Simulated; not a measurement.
## Electronic structure of LiTi$_{2}$P$_{3}$O$_{12}$ in real space

```
CELL_PARAMETERS angstrom
4.24140 2.44877 6.80943
-4.24140 2.44877 6.80943
0.00000 -4.89755 6.80943
ATOMIC_POSITIONS crystal
Li 0.00000 0.00000 0.00000
Li 0.50000 0.50000 0.50000
Ti 0.13986 0.13986 0.13986
Ti 0.36014 0.36014 0.36014
Ti 0.86014 0.86014 0.86014
Ti 0.63986 0.63986 0.63986
P 0.54137 0.95863 0.25000
P 0.25000 0.54137 0.95863
P 0.95863 0.25000 0.54137
P 0.45863 0.04137 0.75000
P 0.75000 0.45863 0.04137
P 0.04137 0.75000 0.45863
O 0.26462 0.05567 0.91393
O 0.91393 0.26462 0.05567
O 0.05567 0.91393 0.26462
O 0.58607 0.44433 0.23538
O 0.44433 0.23538 0.58607
O 0.23538 0.58607 0.44433
O 0.73538 0.94433 0.08607
O 0.08607 0.73538 0.94433
O 0.94433 0.08607 0.73538
O 0.41393 0.55567 0.76462
O 0.55567 0.76462 0.41393
O 0.76462 0.41393 0.55567
O 0.37752 0.00412 0.18567
O 0.18567 0.37752 0.00412
O 0.00412 0.18567 0.37752
O 0.31433 0.49588 0.12248
O 0.49588 0.12248 0.31433
O 0.12248 0.31433 0.49588
O 0.62248 0.99588 0.81433
O 0.81433 0.62248 0.99588
O 0.99588 0.81433 0.62248
O 0.68567 0.50412 0.87752
O 0.50412 0.87752 0.68567
O 0.87752 0.68567 0.50412
```

Space group R-3c; computed without spin polarisation.

These are results of an electronic-structure code, DFT LDA, scalar-relativistic, plane waves, PAW, not measurements.

Core electrons are frozen (PAW), and the valence fields are smoothed inside the atomic spheres.

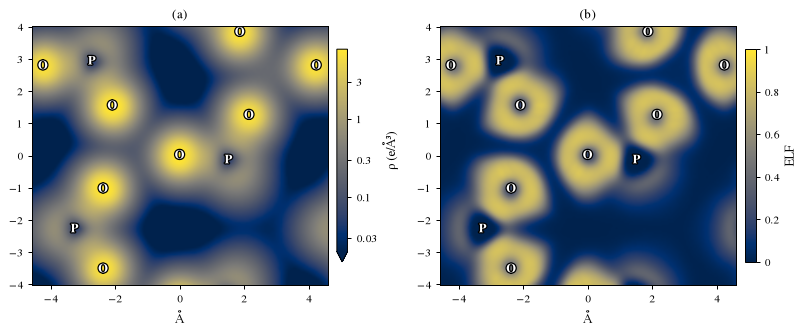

Figure 1. (a) valence electron density; (b) ELF on the (111) plane of the calculation cell.

**What do the fields say about this system?**

- The section cuts through P and O sites.
- P–O (1.53 Å): ρ at the midpoint is about 1.8 e/Å³; the ELF peaks at about 0.85 between the atoms (a short, strongly polar bond).
- Between the atoms the lowest density in this plane is 0.004 e/Å³.

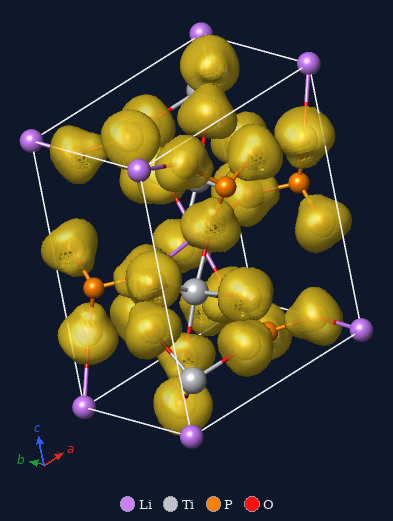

Figure 2. Isosurface of the electron localisation function at 0.75 (yellow), seen slightly off an axis. Core shells and regions of very low density are left out. Sticks mark near contacts.

**Where are the electrons localised?**

The surface consists of 24 regions on O in which the atom's valence shell and bonds are merged, counted in one cell of 36 atoms. Regions shared between cells count once.


 Ti–O (1.88 Å): the ELF peaks at about 0.85 in the valence shell of O, 0.6 Å from its nucleus, and is about 0.20 at the midpoint; no shared electron pair shows on this line.

**Metal or insulator at this level of theory?**

It is gapped, with a Kohn–Sham gap of 2.7 eV on the k-point mesh, an upper bound to the gap of this method.

Cost: the LDA single point behind this (36 atoms in its input) took 4.6 min (wall time) on 8 threads of Intel Xeon at 2.5 GHz (Skylake/Cascade Lake), with a peak memory of 6.4 GiB. Launch command: `dft run input.yaml --threads 8 --pin off --max-ram 22528MiB --backend cpu --events-out ev --progress --plain --runs-dir out`. The host was shared, so the time is rough. The program was a development build.
